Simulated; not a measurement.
# How the atoms sit in Na₃CrO₄

Na₃CrO₄ (space group Pnma, No. 62); a = 12.189 Å, b = 7.042 Å and c = 5.551 Å. The picture shows the structure after relaxing cell and atoms with PBEsol.

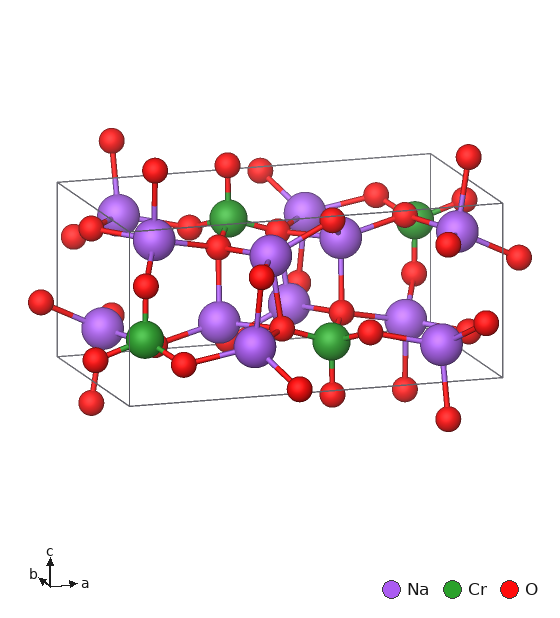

The frame is the conventional cell. Atoms beyond the cell are drawn where they complete the neighbours of those inside.

**By how many O atoms is Cr surrounded, and in which shape?** Four O, at the corners of a tetrahedron, 1.70–1.71 Å away.

**And seen from O: to which atoms is it bound?** To one Cr and three Na.

Whether Na₃CrO₄ takes this structure at room conditions isn't tested here.

Measured cost: 3.4 min on 8 threads of Intel Xeon Platinum 8488C (Sapphire Rapids), shared host (cell relaxation, PBEsol, spin-polarised, Na3CrO4, 32 atoms, k-mesh 3×4×5, cutoff 420 eV).
